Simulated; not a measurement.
**The cluster Au₃O+: inputs that go wrong**

Aim: try 3 inputs for the cluster Au₃O+ as typed, read how each ends, and find what has to change.

Program: an electronic-structure code, Gaussian basis. Level of theory: the settings change from run to run. These are calculated values, not measurements.

1 further run of the same task is left out (set aside as unsound or not needed). Runs told in other sessions of the task aren't counted.

## 1. The relaxed structure

An earlier r2SCAN-D4/def2-SVP relaxation fixed the geometry. Au takes a core potential in def2 sets; no spin-orbit term is included.

4 atoms, charge 1, spin multiplicity 1.

Atoms are counted from 1 here; the program's logs count them from 0.

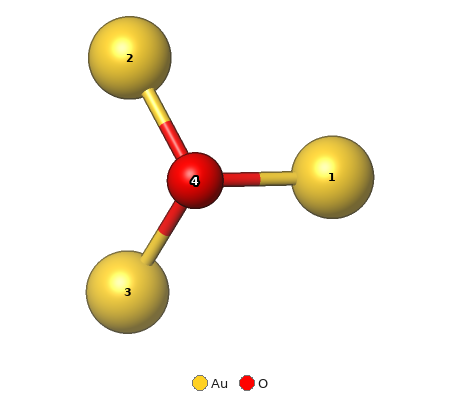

The geometry (gold amber, oxygen red); atoms are numbered from 1 in the order of the file.

Coordinates:

```xyz
4
charge 1, multiplicity 1
Au   -1.5103   -1.0461    0.3622
Au    1.5576   -0.8403   -0.6079
Au   -0.2241    1.8282   -0.3305
O     0.1768    0.0582    0.5762
```

## 2. Input 1

The input, in.yaml:

```yaml
crystal:
  periodic: [false, false, false]
  atoms:
    - {symbol: Au, position_ang: [-1.608168, -1.138216, 0.289809]}
    - {symbol: Au, position_ang: [1.620909, -0.789749, -0.492362]}
    - {symbol: Au, position_ang: [-0.114485, 1.912021, -0.429694]}
    - {symbol: O, position_ang: [0.169762, 0.152256, 0.514189]}
basis:
  gaussian: {orbitals: def2-SVPD, fitting: {mean_field: cc-pVTZ-jkfit}, nuclear_model: gaussian}
total_charge: 2
magnetization: {spin_polarized: true, initial_magnetization: 1}
hamiltonian: {xc: {name: rPW86-PBE}}
scf: {omitted_lower_state_checks: [starts]}
```

Started as:

```bash
> dft run in.yaml --threads 4 --pin off --events-out ev --progress --plain --max-ram 3916MiB
```

What it wrote:

```text
Functional definition: rPW86-PBE
  name "rPW86-PBE"
  cite "Murray, Lee & Langreth, J. Chem. Theory Comput. 5, 2754 (2009) doi:10.1021/ct900365q"
  cite "Perdew, Burke & Ernzerhof, Phys. Rev. Lett. 77, 3865 (1996) doi:10.1103/PhysRevLett.77.3865"
  parent pbe
  exchange = rpw86_x
  correlation = pbe_c
these checks for a lower state are left out or cut short: starts
Error: <dir> the basis set cc-pVTZ-JKFIT has no functions for Au
```

Wall time 0.05 s (4 threads of Arm Neoverse V2, shared host).

What is wrong: The program refused the input. The fitting set named has no entry for an element of this molecule. Cure: leave the fitting key out, or name a set that covers all elements and suits the basis. The input also asks for charge 2 and multiplicity 2, not those of the species named; set them back first. Its coordinates are also moved off the relaxed structure.

## 3. Input 2

The input, in.yaml:

```yaml
crystal:
  periodic: [false, false, false]
  atoms:
    - {symbol: Au, position_ang: [-2.854010, -1.976855, 0.684529]}
    - {symbol: Au, position_ang: [2.943375, -1.587918, -1.148806]}
    - {symbol: Au, position_ang: [-0.423533, 3.454801, -0.624622]}
    - {symbol: O, position_ang: [0.334168, 0.109972, 1.088899]}
basis:
  gaussian: {orbitals: def2-mTZVPP}
total_charge: 1
hamiltonian: {xc: {name: LC-wPBE}}
scf: {omitted_lower_state_checks: [starts]}
```

Launched as before.

What it wrote:

```text
Functional definition: LC-wPBE
  name "LC-wPBE"
  cite "Vydrov & Scuseria, J. Chem. Phys. 125, 234109 (2006) doi:10.1063/1.2409292"
  cite "Heyd & Scuseria, J. Chem. Phys. 120, 7274 (2004) doi:10.1063/1.1668634"
  cite "Ernzerhof & Perdew, J. Chem. Phys. 109, 3313 (1998) doi:10.1063/1.476928"
  cite "Perdew, Burke & Ernzerhof, Phys. Rev. Lett. 77, 3865 (1996) doi:10.1103/PhysRevLett.77.3865"
  parent pbe
  parameter omega = 0.4/bohr
  exchange = pbe_x_sr(omega) + exact_x_lr(omega)
  correlation = pbe_c
these checks for a lower state are left out or cut short: starts
1129 factors; their error is unknown
447 factors; integrals over basis functions are off by at most 4.1e-5 eV
mean field evaluation 1: about -13080.7931 eV, gradient 1.1e2 eV
mean field evaluation 2: about -12894.3857 eV, gradient 1.9e2 eV
mean field evaluation 4: about -13102.4970 eV, gradient 6.1e1 eV
mean field evaluation 8: about -13109.0539 eV, gradient 2.3e0 eV
mean field evaluation 16: about -13109.0531 eV, gradient 5.6e-2 eV
mean field evaluation 32: about -13109.2086 eV, gradient 1.2e-4 eV
mean field -13109.20855774 eV, -481.7545287564 hartree, gradient 2.5e-5 eV, S^2 0.000000; 0 other end points of the search recorded, 0 dependent functions left out
reference -13109.20855775 eV, -481.7545287567 hartree; 32, 32 occupied and 100, 100 virtual orbitals, 1129 factors
Total energy: -13109.20855775 eV, -481.7545287567 hartree
Checks for a lower state left out: starts
```

Wall time 4.6 s (4 threads of Arm Neoverse V2, shared host).

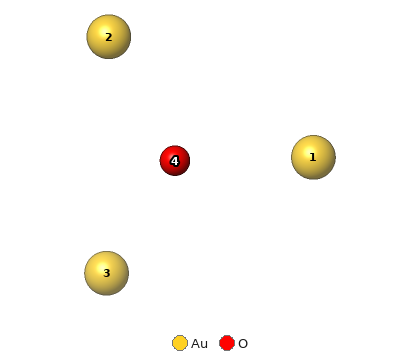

The geometry of this input.

**Diagnosis.** It ended without an error, which proves nothing about the input. The coordinates are in bohr but typed as ångström. The shortest distance is 3.83 Å (Au1–O4), against 2.03 Å in the relaxed molecule. Its energy is no property of the relaxed molecule. Cure: take the coordinates from the file in ångström.

## 4. Input 3

The input, in.yaml:

```yaml
crystal:
  periodic: [false, false, false]
  atoms:
    - {symbol: Au, position_ang: [-1.510276, -1.046106, 0.362237]}
    - {symbol: Au, position_ang: [1.557566, -0.840290, -0.607922]}
    - {symbol: Au, position_ang: [-0.224124, 1.828201, -0.330535]}
    - {symbol: O, position_ang: [0.176834, 0.058195, 0.576220]}
basis:
  gaussian: {orbitals: def2-SVPD}
total_charge: 1
hamiltonian: {xc: {name: M06-2X}, dispersion: d3bj}
scf: {omitted_lower_state_checks: [starts]}
output: {forces: true}
```

The command is unchanged.

What it wrote:

```text
Error: YAML parse error: error: line 11 column 19: hamiltonian.xc: no functional is named "M06-2X"; the names, which are not case-sensitive, are SVWN5, SPW92, PBE, PBE0, PBEsol, revPBE, revPBE0, RPBE, rPW86-PBE, HSE06, wPBEh, LC-wPBE, HISS, HF, BLYP, B3LYP, B3LYP5, BHLYP, CAM-B3LYP, r2SCAN, r2SCANh, r2SCAN0, r2SCAN50, B97, wB97, wB97X, wB97X-V, B97M-V, wB97M-V, B2PLYP, B2GP-PLYP, PBE0-DH, PBE-QIDH
  --> <input>:11:19
   |
 9 |   gaussian: {orbitals: def2-SVPD}
10 | total_charge: 1
11 | hamiltonian: {xc: {name: M06-2X}, dispersion: d3bj}
   |                   ^ hamiltonian.xc: no functional is named "M06-2X"; the names, which are not case-sensitive, are SVWN5, SPW92, PBE, PBE0, PBEsol, revPBE, revPBE0, RPBE, rPW86-PBE, HSE06, wPBEh, LC-wPBE, HISS, HF, BLYP, B3LYP, B3LYP5, BHLYP, CAM-B3LYP, r2SCAN, r2SCANh, r2SCAN0, r2SCAN50, B97, wB97, wB97X, wB97X-V, B97M-V, wB97M-V, B2PLYP, B2GP-PLYP, PBE0-DH, PBE-QIDH
12 | scf: {omitted_lower_state_checks: [starts]}
13 | output: {forces: true}
   |
```

Run time: 0.05 s. Hardware: 4 threads of Arm Neoverse V2, shared host.

**Diagnosis.** Refused before any calculation. The method's name isn't one that the program takes here. Fix: name a functional that the program knows.

## 5. How the tries ended

| input | level | ended | cause | time |
| --- | --- | --- | --- | --- |
| 1 | rPW86-PBE/def2-SVPD | refused | the fitting set named has no entry for an element of this molecule | 0.05 s |
| 2 | LC-wPBE/def2-mTZVPP | converged | the coordinates are in bohr but typed as ångström | 4.6 s |
| 3 | M06-2X/def2-SVPD | refused | the method's name isn't one that the program takes here | 0.05 s |

In words: 2 refused, 1 converged. A refusal costs next to no computing time. The dangerous case is the input that converges on a wrong geometry, charge, spin, basis or grid: often only a look at the input shows it.
